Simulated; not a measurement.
# Ti: a line through an energy map, part 2 of 2

Aim: follow the energy of Ti (P6_3/mmc, No. 194; 2 atoms in the cell) along one coordinate, equal normal strain along x, y and z, with the other held at amplitude of mode 4 (130 cm⁻¹) = −0.113 Å.

DFT PBE, scalar-relativistic, plane waves, PAW. The steps go on from the part before.

## 6. The run at (−0.113 Å, 0.00 %)

Contents of input.yaml:

```yaml
crystal:
  lattice:
    - [2.9382568838, 0.0, 0.0]
    - [-1.4691284419, 2.5446051042, 0.0]
    - [0.0, 0.0, 4.6505573013]
  atoms:
    - { symbol: Ti, position: [0.2950453264, 0.6666666667, 0.25] }
    - { symbol: Ti, position: [0.7049546736, 0.3333333333, 0.75] }
basis:
  ecutwfc: 520.0
kpoints:
  mp_grid: { grid: [18, 18, 10] }
hamiltonian:
  xc: pbe
  pseudopotentials: { kind: paw, paw: { folder: soft_1 } }
scf:
  occupations: { method: gaussian, width: 0.15 }
output:
  forces: true
  stress: true
  eigenvalues: true
```

Command:

```
$ dft run input.yaml --threads 1 --pin off --max-ram 2048MiB --backend cpu --events-out ev --progress --plain --runs-dir out
```

Standard output:

```text
Warning: RAYON_NUM_THREADS=1 ignored (pool sized by the plan → 1); use --threads N
[... 8 set-up lines as earlier in the session ...]
Crystal: 2 atoms, lattice volume = 34.771 Å³
Basis set: ecut = 520 eV, 965 PW (Γ), exchange–correlation on 48×48×72 points (8 copies of the dense FFT grid, shifted against one another)
Bands: 16, of which v1, the nominal top of the filled ones, is band 12 counted from 1 (11 counted from 0)
[... 1 set-up line as earlier in the session ...]
Space group: P21/m (ITA 11), of the structure as read, at distance tolerance 3.3e-5 Å
k-points: 984 of 3240
[... 6 set-up lines as earlier in the session ...]
SCF iter   1: F=—  HF=-4999.695064 eV  |F-HF|=—  |Δ(HF+E_count)|=         —  Δρ=5.77e-2  dr2=1.22e0  ethr=3.10e-3  ⟨swp⟩=3.2  Hψ=59834  notcnv=0
preconditioner: auto → none  [metal: Δε(μ)=0.001 eV  Ē_g=3.129 eV  σ=0.150 eV  W_gap=0.00  n_scr=8 (ndim 8)  ℏωp=17.8 eV  f_vac=0.000  D(μ)=2.18/eV (n_scr^D=22)  sad-step TF]
SCF iter   2: F=—  HF=-4999.411819 eV  |F-HF|=—  |Δ(HF+E_count)|=   2.83e-1  Δρ=2.94e-2  dr2=3.35e-1  ethr=3.10e-3  ⟨swp⟩=2.5  Hψ=30314  notcnv=0  defer=3
SCF iter   3: F=—  HF=-4999.315273 eV  |F-HF|=—  |Δ(HF+E_count)|=   9.65e-2  Δρ=1.74e-3  dr2=6.48e-4  ethr=1.40e-3  ⟨swp⟩=2.3  Hψ=25019  notcnv=0  defer=3
SCF iter   4: F=—  HF=-4999.316055 eV  |F-HF|=—  |Δ(HF+E_count)|=   7.81e-4  Δρ=3.40e-4  dr2=2.55e-5  ethr=2.70e-6  ⟨swp⟩=2.0  Hψ=25474  notcnv=0  defer=3
SCF iter   5: F=—  HF=-4999.316047 eV  |F-HF|=—  |Δ(HF+E_count)|=   7.77e-6  Δρ=6.58e-5  dr2=9.63e-7  ethr=1.06e-7  ⟨swp⟩=2.9  Hψ=27494  notcnv=0  defer=3
SCF iter   6: F=-4999.316047 eV  HF=-4999.316047 eV  |F-HF|=4.94e-8  |Δ(HF+E_count)|=   4.38e-7  Δρ=1.57e-5  dr2=5.51e-8  ethr=4.17e-10  ⟨swp⟩=5.1  Hψ=71617  notcnv=0
SCF 1 converged in 6 iterations: F = -4999.316047 eV  dr2 = 5.51e-8
SCF converged after 6 iterations
Free energy (F): -4999.316047 eV
Harris-Foulkes:  -4999.316047 eV  (|F-HF|=4.94e-8)
Internal energy: -4999.287862 eV  (E = F + TS)
E sigma→0 (E₀):  -4999.301954 eV
Entropy (-TS):   -0.028185 eV (-14.092 meV/atom)
Fermi energy:    13.232962 eV
--- Per-component energies (eV) ---
  E_band       = -317.340495
  E_kinetic    = 562.318870
  E_local      = -1749.132835  (includes V_loc(G=0)·N_el)
  E_nonlocal   = 121.022158
  E_hartree    = 693.629458
  E_xc         = -232.294302
  E_vxc        = -290.874016  (∫ρ·V_xc dr)
  E_paw        = -2084.398728  (= ΣΔE_a)
  E_vpaw       = -347.938062  (= ΣTr[D̂ρ^β])
  E_aug_tail   = -0.000055  (compensation charges beyond the density's cutoff)
  E_ewald      = -2310.432426
  E_smearing   = -0.028185  (= −TS)
  E_closure    = -0.000000  (closes the sum)
  Σ components = -4999.316047   (vs F -4999.316047, Δ=0.00e0)
--- Forces (eV/Å), atoms counted from 1 ---
  atom   1  Ti     0.29892385     0.02078450     0.00000000
  atom   2  Ti    -0.29892385    -0.02078450     0.00000000
  max |Σ_I F_I| component: 5.55e-17 eV/Å
--- Stress (GPa, compression-positive) ---
       -0.118105       2.665550       0.000000
        2.665550      -0.688071       0.000000
        0.000000       0.000000       0.416322
  P = ⅓ Tr σ = -0.1300 GPa (-1.300 kbar)
--- Band table (eV; the first three rows and the last of 984) ---
  k-point 0: bands = ["-43.5320", "-43.3882", "-20.1449", "-19.5277", "-19.4678", "-19.4245", "-19.4038", "-19.3796", "7.0992", "10.6102", "13.9189", "13.9759", "14.0510", "14.1839", "14.5044", "14.5813"]
  k-point 1: bands = ["-43.5285", "-43.3917", "-20.1277", "-19.5253", "-19.4676", "-19.4255", "-19.4206", "-19.3831", "7.1837", "10.5667", "13.8682", "13.8862", "13.9651", "14.1555", "14.4511", "14.6803"]
  k-point 2: bands = ["-43.5184", "-43.4021", "-20.0774", "-19.5231", "-19.4774", "-19.4541", "-19.4284", "-19.3933", "7.4325", "10.4061", "13.5638", "13.7950", "13.9064", "14.0595", "14.3149", "14.6094"]
  k-point 983: bands = ["-43.3888", "-43.3888", "-20.0006", "-20.0006", "-19.6274", "-19.6274", "-19.5465", "-19.5465", "10.8553", "10.8553", "12.3065", "12.3065", "14.4980", "14.4980", "15.0880", "15.0880"]
```

Run time: 58 s. Hardware: 1 thread of Arm Neoverse N1, shared host; peak memory 0.81 GiB.

Energy on the map's scale: 36 meV.

## 7. Changing settings: mp_grid.grid [6, 6, 3], hubbard.sites [{species: Ti, l: d, u_eff: 2.0}], hubbard.double_counting fll, ecutwfc left out

input.yaml: that of step 6 with these lines changed.

```diff
@@ -8,6 +8,4 @@
     - { symbol: Ti, position: [0.7049546736, 0.3333333333, 0.75] }
-basis:
-  ecutwfc: 520.0
 kpoints:
-  mp_grid: { grid: [18, 18, 10] }
+  mp_grid: { grid: [6, 6, 3] }
 hamiltonian:
@@ -15,2 +13,3 @@
   pseudopotentials: { kind: paw, paw: { folder: soft_1 } }
+  hubbard: { sites: [{ species: Ti, l: d, u_eff: 2.0 }], double_counting: fll }
 scf:
@@ -19,3 +18,3 @@
   forces: true
+  eigenvalues: true
   stress: true
-  eigenvalues: true
```

Command:

```
$ dft run input.yaml --threads 1 --pin off --max-ram 2048MiB --backend cpu --events-out ev --progress --plain --runs-dir out
```

Standard output:

```text
Warning: RAYON_NUM_THREADS=1 ignored (pool sized by the plan → 1); use --threads N
Ti: projections on atomic orbitals take those of the free atom [Ne] 3s2 3p6 3d2 4s2, of charge +0.00 (hamiltonian.pseudopotentials.projection_atoms); the dataset's partial waves leave at most 4.5e-7 of an orbital's norm unspanned inside its sphere
[... 8 set-up lines as earlier in the session ...]
Crystal: 2 atoms, lattice volume = 34.771 Å³
Basis set: ecut = 420 eV, 687 PW (Γ), exchange–correlation on 40×40×64 points (8 copies of the dense FFT grid, shifted against one another)
Bands: 16, of which v1, the nominal top of the filled ones, is band 12 counted from 1 (11 counted from 0)
[... 2 set-up lines as earlier in the session ...]
k-points: 40 of 108
[... 6 set-up lines as earlier in the session ...]
SCF iter   1: F=—  HF=-4995.461918 eV  |F-HF|=—  |Δ(HF+E_count)|=         —  Δρ=6.89e-2  dr2=1.78e0  ethr=3.10e-3  ⟨swp⟩=3.1  Hψ=2441  notcnv=0
preconditioner: auto → none  [metal: Δε(μ)=0.091 eV  Ē_g=3.273 eV  σ=0.150 eV  W_gap=0.32  n_scr=8 (ndim 8)  ℏωp=17.8 eV  f_vac=0.000  D(μ)=2.74/eV (n_scr^D=34)  sad-step TF]
SCF iter   2: F=—  HF=-4995.095349 eV  |F-HF|=—  |Δ(HF+E_count)|=   3.67e-1  Δρ=2.41e-2  dr2=2.21e-1  ethr=3.10e-3  ⟨swp⟩=3.0  Hψ=1582  notcnv=0  defer=1
SCF iter   3: F=—  HF=-4995.100235 eV  |F-HF|=—  |Δ(HF+E_count)|=   4.89e-3  Δρ=4.72e-3  dr2=4.20e-3  ethr=9.21e-4  ⟨swp⟩=2.0  Hψ=937  notcnv=0  defer=1
SCF iter   4: F=—  HF=-4995.107470 eV  |F-HF|=—  |Δ(HF+E_count)|=   7.23e-3  Δρ=8.26e-4  dr2=1.55e-4  ethr=1.75e-5  ⟨swp⟩=2.5  Hψ=1162  notcnv=0  defer=1
SCF iter   5: F=—  HF=-4995.107590 eV  |F-HF|=—  |Δ(HF+E_count)|=   1.20e-4  Δρ=1.88e-4  dr2=6.13e-6  ethr=6.44e-7  ⟨swp⟩=2.0  Hψ=817  notcnv=0  defer=1
SCF iter   6: F=—  HF=-4995.107593 eV  |F-HF|=—  |Δ(HF+E_count)|=   3.26e-6  Δρ=5.48e-5  dr2=7.15e-7  ethr=2.55e-8  ⟨swp⟩=2.4  Hψ=1143  notcnv=0  defer=1
SCF iter   7: F=-4995.107594 eV  HF=-4995.107594 eV  |F-HF|=7.11e-8  |Δ(HF+E_count)|=   2.68e-7  Δρ=2.07e-5  dr2=8.89e-8  ethr=4.17e-10  ⟨swp⟩=5.2  Hψ=2899  notcnv=0
SCF 1 converged in 7 iterations: F = -4995.107594 eV  dr2 = 8.89e-8
SCF converged after 7 iterations
Free energy (F): -4995.107594 eV
Harris-Foulkes:  -4995.107594 eV  (|F-HF|=7.11e-8)
Internal energy: -4995.067499 eV  (E = F + TS)
E sigma→0 (E₀):  -4995.087546 eV
Entropy (-TS):   -0.040095 eV (-20.047 meV/atom)
Fermi energy:    13.558752 eV
--- Per-component energies (eV) ---
  E_band       = -317.838662
  E_kinetic    = 561.208589
  E_local      = -1744.318337  (includes V_loc(G=0)·N_el)
  E_nonlocal   = 120.113381
  E_hartree    = 690.326238
  E_xc         = -232.318101
  E_vxc        = -290.899673  (∫ρ·V_xc dr)
  E_hubbard    = 4.154783  (on-site DFT+U / exact-exchange correction)
  E_vhub       = 2.377379  (the Hubbard potential's part of the band-sum identity)
  E_paw        = -2083.801467  (= ΣΔE_a)
  E_vpaw       = -346.969984  (= ΣTr[D̂ρ^β])
  E_aug_tail   = -0.000158  (compensation charges beyond the density's cutoff)
  E_ewald      = -2310.432426
  E_smearing   = -0.040095  (= −TS)
  E_closure    = -0.000000  (closes the sum)
  Σ components = -4995.107594   (vs F -4995.107594, Δ=0.00e0)
--- Forces (eV/Å), atoms counted from 1 ---
  atom   1  Ti     0.34607794     0.06150056     0.00000000
  atom   2  Ti    -0.34607794    -0.06150056     0.00000000
  max |Σ_I F_I| component: 5.55e-17 eV/Å
--- Stress (GPa, compression-positive) ---
        2.969471       3.453926       0.000000
        3.453924       2.067188       0.000000
        0.000000       0.000000       4.245897
  P = ⅓ Tr σ = 3.0942 GPa (30.942 kbar)
--- Band table (eV; the first three rows and the last of 40) ---
  k-point 0: bands = ["-43.6972", "-43.5482", "-20.2887", "-19.6861", "-19.6261", "-19.5834", "-19.5548", "-19.5391", "7.0908", "10.8237", "14.0419", "14.1577", "14.2599", "14.4529", "14.7578", "14.9431"]
  k-point 1: bands = ["-43.6616", "-43.5869", "-20.1125", "-19.7541", "-19.6427", "-19.6118", "-19.5939", "-19.5740", "7.9869", "9.9890", "13.4202", "13.8386", "14.1930", "14.2475", "14.3701", "14.6498"]
  k-point 2: bands = ["-43.6711", "-43.5408", "-20.2279", "-19.7813", "-19.6875", "-19.6768", "-19.5807", "-19.5739", "7.8438", "11.3871", "13.2772", "13.5350", "14.3422", "14.6839", "14.8850", "14.9238"]
  k-point 39: bands = ["-43.5705", "-43.5304", "-20.1848", "-20.0819", "-19.8756", "-19.7732", "-19.6785", "-19.6685", "10.9399", "11.4454", "12.4491", "12.4535", "14.4022", "14.6705", "15.1953", "16.2052"]
Occupation matrices written to <dir>
```

Run time: 3.8 s. Hardware: 1 thread of Arm Neoverse N1, shared host; peak memory 0.28 GiB.

```
    run     ending                                        energy change  pressure (GPa)  gap (eV)  force (eV/Å)  cycles   time
 step 6  converged                                                    0            -0.1      0.00          0.30       6   58 s
variant  converged  +2.10 eV/atom (U changed: no physical gain or loss)             3.1      0.00          0.35       7  3.8 s
```

Changing the k-point mesh, Hubbard U and cutoff moves the energy by +2.10 eV/atom, and the pressure goes from -0.1 to 3.1 GPa and the largest force goes from 0.30 to 0.35 eV/Å. The U term adds an energy of its own, so the shift says nothing about which run is better. Cost: 7 SCF cycles against 6, 3.8 s against 58 s.

## 8. Grid point (−0.113 Å, 1.25 %)

input.yaml: that of step 6 with these lines changed.

```diff
@@ -2,5 +2,5 @@
   lattice:
-    - [2.9382568838, 0.0, 0.0]
-    - [-1.4691284419, 2.5446051042, 0.0]
-    - [0.0, 0.0, 4.6505573013]
+    - [2.9749850948, 0.0, 0.0]
+    - [-1.4874925474, 2.576412668, 0.0]
+    - [0.0, 0.0, 4.7086892676]
   atoms:
```

Command:

```
$ dft run input.yaml --threads 1 --pin off --max-ram 2048MiB --backend cpu --events-out ev --progress --plain --runs-dir out
```

Standard output:

```text
Warning: RAYON_NUM_THREADS=1 ignored (pool sized by the plan → 1); use --threads N
[... 8 set-up lines as earlier in the session ...]
Crystal: 2 atoms, lattice volume = 36.091 Å³
Basis set: ecut = 520 eV, 977 PW (Γ), exchange–correlation on 48×48×72 points (8 copies of the dense FFT grid, shifted against one another)
Bands: 16, of which v1, the nominal top of the filled ones, is band 12 counted from 1 (11 counted from 0)
[... 2 set-up lines as earlier in the session ...]
k-points: 984 of 3240
[... 6 set-up lines as earlier in the session ...]
SCF iter   1: F=—  HF=-4999.689009 eV  |F-HF|=—  |Δ(HF+E_count)|=         —  Δρ=5.77e-2  dr2=1.28e0  ethr=3.10e-3  ⟨swp⟩=3.2  Hψ=59336  notcnv=0
preconditioner: auto → none  [metal: Δε(μ)=0.001 eV  Ē_g=3.048 eV  σ=0.150 eV  W_gap=0.00  n_scr=8 (ndim 8)  ℏωp=17.5 eV  f_vac=0.000  D(μ)=2.24/eV (n_scr^D=22)  sad-step TF]
SCF iter   2: F=—  HF=-4999.397197 eV  |F-HF|=—  |Δ(HF+E_count)|=   2.92e-1  Δρ=2.92e-2  dr2=3.51e-1  ethr=3.10e-3  ⟨swp⟩=2.5  Hψ=30848  notcnv=0  defer=2
SCF iter   3: F=—  HF=-4999.297628 eV  |F-HF|=—  |Δ(HF+E_count)|=   9.96e-2  Δρ=1.71e-3  dr2=6.51e-4  ethr=1.46e-3  ⟨swp⟩=2.1  Hψ=24084  notcnv=0  defer=2
SCF iter   4: F=—  HF=-4999.298744 eV  |F-HF|=—  |Δ(HF+E_count)|=   1.12e-3  Δρ=4.57e-4  dr2=4.89e-5  ethr=2.71e-6  ⟨swp⟩=2.0  Hψ=26218  notcnv=0  defer=2
SCF iter   5: F=—  HF=-4999.298721 eV  |F-HF|=—  |Δ(HF+E_count)|=   2.26e-5  Δρ=7.43e-5  dr2=1.54e-6  ethr=2.04e-7  ⟨swp⟩=3.0  Hψ=29357  notcnv=0  defer=2
SCF iter   6: F=-4999.298720 eV  HF=-4999.298720 eV  |F-HF|=8.30e-8  |Δ(HF+E_count)|=   5.99e-7  Δρ=1.93e-5  dr2=9.29e-8  ethr=4.17e-10  ⟨swp⟩=5.1  Hψ=72032  notcnv=0
SCF 1 converged in 6 iterations: F = -4999.298720 eV  dr2 = 9.29e-8
SCF converged after 6 iterations
Free energy (F): -4999.298720 eV
Harris-Foulkes:  -4999.298720 eV  (|F-HF|=8.30e-8)
Internal energy: -4999.269497 eV  (E = F + TS)
E sigma→0 (E₀):  -4999.284109 eV
Entropy (-TS):   -0.029224 eV (-14.612 meV/atom)
Fermi energy:    12.661290 eV
--- Per-component energies (eV) ---
  E_band       = -331.957191
  E_kinetic    = 560.347908
  E_local      = -1789.767605  (includes V_loc(G=0)·N_el)
  E_nonlocal   = 120.727216
  E_hartree    = 706.989074
  E_xc         = -231.634626
  E_vxc        = -289.977616  (∫ρ·V_xc dr)
  E_paw        = -2084.022838  (= ΣΔE_a)
  E_vpaw       = -347.275760  (= ΣTr[D̂ρ^β])
  E_aug_tail   = -0.000056  (compensation charges beyond the density's cutoff)
  E_ewald      = -2281.908569
  E_smearing   = -0.029224  (= −TS)
  E_closure    = 0.000000  (closes the sum)
  Σ components = -4999.298720   (vs F -4999.298720, Δ=0.00e0)
--- Forces (eV/Å), atoms counted from 1 ---
  atom   1  Ti     0.30569809     0.02453476    -0.00000000
  atom   2  Ti    -0.30569809    -0.02453476     0.00000000
  max |Σ_I F_I| component: 0.00e0 eV/Å
--- Stress (GPa, compression-positive) ---
       -3.947867       2.494752      -0.000000
        2.494753      -4.478343       0.000000
       -0.000000       0.000000      -3.464969
  P = ⅓ Tr σ = -3.9637 GPa (-39.637 kbar)
--- Band table (eV; the first three rows and the last of 984) ---
  k-point 0: bands = ["-44.1707", "-44.0471", "-20.7404", "-20.1907", "-20.1384", "-20.0998", "-20.0832", "-20.0581", "6.6102", "10.1248", "13.3257", "13.3848", "13.3851", "13.5816", "13.8856", "13.9559"]
  k-point 1: bands = ["-44.1677", "-44.0502", "-20.7250", "-20.1885", "-20.1383", "-20.1007", "-20.0980", "-20.0613", "6.6919", "10.0755", "13.2248", "13.2946", "13.3654", "13.5506", "13.8351", "14.0508"]
  k-point 2: bands = ["-44.1590", "-44.0590", "-20.6804", "-20.1872", "-20.1474", "-20.1264", "-20.1033", "-20.0703", "6.9327", "9.8983", "12.9344", "13.2075", "13.3173", "13.4607", "13.7062", "13.9861"]
  k-point 983: bands = ["-44.0479", "-44.0479", "-20.6095", "-20.6095", "-20.2815", "-20.2815", "-20.2070", "-20.2070", "10.3727", "10.3727", "11.7780", "11.7780", "13.8438", "13.8438", "14.4387", "14.4387"]
```

Wall time 56 s (1 thread of Arm Neoverse N1, shared host); peak memory 0.83 GiB.

Energy on the map's scale: 53 meV.

## 9. Grid point (−0.113 Å, 2.50 %)

input.yaml: that of step 8 with these lines changed.

```diff
@@ -2,5 +2,5 @@
   lattice:
-    - [2.9749850948, 0.0, 0.0]
-    - [-1.4874925474, 2.576412668, 0.0]
-    - [0.0, 0.0, 4.7086892676]
+    - [3.0117133059, 0.0, 0.0]
+    - [-1.5058566529, 2.6082202318, 0.0]
+    - [0.0, 0.0, 4.7668212338]
   atoms:
```

Command:

```
$ dft run input.yaml --threads 1 --pin off --max-ram 2048MiB --backend cpu --events-out ev --progress --plain --runs-dir out
```

Standard output:

```text
Warning: RAYON_NUM_THREADS=1 ignored (pool sized by the plan → 1); use --threads N
[... 8 set-up lines as earlier in the session ...]
Crystal: 2 atoms, lattice volume = 37.444 Å³
Basis set: ecut = 520 eV, 1001 PW (Γ), exchange–correlation on 48×48×72 points (8 copies of the dense FFT grid, shifted against one another)
Bands: 16, of which v1, the nominal top of the filled ones, is band 12 counted from 1 (11 counted from 0)
[... 2 set-up lines as earlier in the session ...]
k-points: 984 of 3240
[... 6 set-up lines as earlier in the session ...]
SCF iter   1: F=—  HF=-4999.650524 eV  |F-HF|=—  |Δ(HF+E_count)|=         —  Δρ=5.75e-2  dr2=1.34e0  ethr=3.10e-3  ⟨swp⟩=3.1  Hψ=58652  notcnv=0
preconditioner: auto → none  [metal: Δε(μ)=0.000 eV  Ē_g=2.968 eV  σ=0.150 eV  W_gap=0.00  n_scr=8 (ndim 8)  ℏωp=17.2 eV  f_vac=0.000  D(μ)=2.31/eV (n_scr^D=22)  sad-step TF]
SCF iter   2: F=—  HF=-4999.351004 eV  |F-HF|=—  |Δ(HF+E_count)|=   3.00e-1  Δρ=2.89e-2  dr2=3.65e-1  ethr=3.10e-3  ⟨swp⟩=2.5  Hψ=30565  notcnv=0  defer=2
SCF iter   3: F=—  HF=-4999.249933 eV  |F-HF|=—  |Δ(HF+E_count)|=   1.01e-1  Δρ=1.82e-3  dr2=6.66e-4  ethr=1.52e-3  ⟨swp⟩=2.2  Hψ=24285  notcnv=0  defer=2
SCF iter   4: F=—  HF=-4999.250949 eV  |F-HF|=—  |Δ(HF+E_count)|=   1.02e-3  Δρ=3.35e-4  dr2=2.40e-5  ethr=2.77e-6  ⟨swp⟩=2.2  Hψ=27833  notcnv=0  defer=2
SCF iter   5: F=—  HF=-4999.250923 eV  |F-HF|=—  |Δ(HF+E_count)|=   2.54e-5  Δρ=6.26e-5  dr2=9.90e-7  ethr=1.00e-7  ⟨swp⟩=2.7  Hψ=25813  notcnv=0  defer=2
SCF iter   6: F=-4999.250923 eV  HF=-4999.250923 eV  |F-HF|=4.63e-8  |Δ(HF+E_count)|=   4.29e-7  Δρ=1.50e-5  dr2=5.42e-8  ethr=4.17e-10  ⟨swp⟩=5.1  Hψ=71774  notcnv=0
SCF 1 converged in 6 iterations: F = -4999.250923 eV  dr2 = 5.42e-8
SCF converged after 6 iterations
Free energy (F): -4999.250923 eV
Harris-Foulkes:  -4999.250923 eV  (|F-HF|=4.63e-8)
Internal energy: -4999.220545 eV  (E = F + TS)
E sigma→0 (E₀):  -4999.235734 eV
Entropy (-TS):   -0.030378 eV (-15.189 meV/atom)
Fermi energy:    12.114449 eV
--- Per-component energies (eV) ---
  E_band       = -345.961968
  E_kinetic    = 558.514927
  E_local      = -1829.736373  (includes V_loc(G=0)·N_el)
  E_nonlocal   = 120.487334
  E_hartree    = 720.282164
  E_xc         = -230.996627
  E_vxc        = -289.111142  (∫ρ·V_xc dr)
  E_paw        = -2083.691496  (= ΣΔE_a)
  E_vpaw       = -346.685757  (= ΣTr[D̂ρ^β])
  E_aug_tail   = -0.000058  (compensation charges beyond the density's cutoff)
  E_ewald      = -2254.080416
  E_smearing   = -0.030378  (= −TS)
  E_closure    = -0.000000  (closes the sum)
  Σ components = -4999.250923   (vs F -4999.250923, Δ=0.00e0)
--- Forces (eV/Å), atoms counted from 1 ---
  atom   1  Ti     0.30813158     0.02722916     0.00000000
  atom   2  Ti    -0.30813158    -0.02722916     0.00000000
  max |Σ_I F_I| component: 5.55e-17 eV/Å
--- Stress (GPa, compression-positive) ---
       -7.236030       2.314777       0.000000
        2.314778      -7.730035       0.000000
        0.000000       0.000000      -6.798446
  P = ⅓ Tr σ = -7.2548 GPa (-72.548 kbar)
--- Band table (eV; the first three rows and the last of 984) ---
  k-point 0: bands = ["-44.7849", "-44.6787", "-21.3154", "-20.8257", "-20.7804", "-20.7460", "-20.7328", "-20.7071", "6.1499", "9.6607", "12.7552", "12.7567", "12.8180", "13.0036", "13.2920", "13.3567"]
  k-point 1: bands = ["-44.7823", "-44.6814", "-21.3018", "-20.8238", "-20.7803", "-20.7467", "-20.7457", "-20.7099", "6.2290", "9.6058", "12.6094", "12.7270", "12.7955", "12.9720", "13.2443", "13.4475"]
  k-point 2: bands = ["-44.7749", "-44.6890", "-21.2621", "-20.8232", "-20.7887", "-20.7698", "-20.7491", "-20.7180", "6.4622", "9.4134", "12.3380", "12.6439", "12.7521", "12.8870", "13.1222", "13.3882"]
  k-point 983: bands = ["-44.6796", "-44.6796", "-21.1969", "-21.1969", "-20.9085", "-20.9085", "-20.8398", "-20.8398", "9.9110", "9.9110", "11.2712", "11.2712", "13.2217", "13.2217", "13.8172", "13.8172"]
```

Run time: 58 s. Hardware: 1 thread of Arm Neoverse N1, shared host; peak memory 0.85 GiB.

On the map this point reads 101 meV.

## 10. The line in numbers

This closing draws on all 2 parts.

```
equal normal strain along x, y and z (%)  step  energy (meV)  slope (meV per %)  pressure (GPa)  largest force on an atom (eV/Å)
                                   −2.50     3           105                −58             9.4                            0.269
                                   −1.25     5            52                −27             4.3                            0.287
                                    0.00     6            36                  1            −0.1                            0.300
                                    1.25     8            53                 26            −4.0                            0.307
                                    2.50     9           101                 50            −7.3                            0.309
```

Energies count from the relaxed high-symmetry cell. Slopes come from the forces (and the stress, where the cell changes), not from differences of energies.

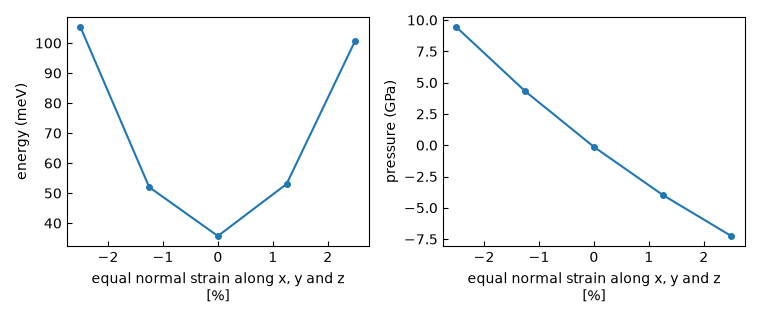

Energy and pressure along the line.

```
                                                                                                                                                     run                                                                                               outcome
                                                                                                        step 4, run with ecutwfc 450 eV (against step 3)                                                                                         +1.1 meV/atom
step 7, run with mp_grid.grid [6, 6, 3], hubbard.sites [{species: Ti, l: d, u_eff: 2.0}], hubbard.double_counting fll, ecutwfc left out (against step 6)  +2.10 eV/atom; the pressure goes from -0.1 to 3.1 GPa; the largest force goes from 0.30 to 0.35 eV/Å
```

What this shows: Along the line the energy is lowest at 0.00 %, 36 meV from the zero. A fit to energies and slopes at the lowest point and its two neighbours puts the minimum at −0.038 %, with a curvature of about 22 meV per %². The highest point computed, at −2.50 %, lies 70 meV above the lowest. This is one cut through a surface in two coordinates; the map's lowest point lies off it. With the other coordinates free, the energies away from the reference would be the same or lower.
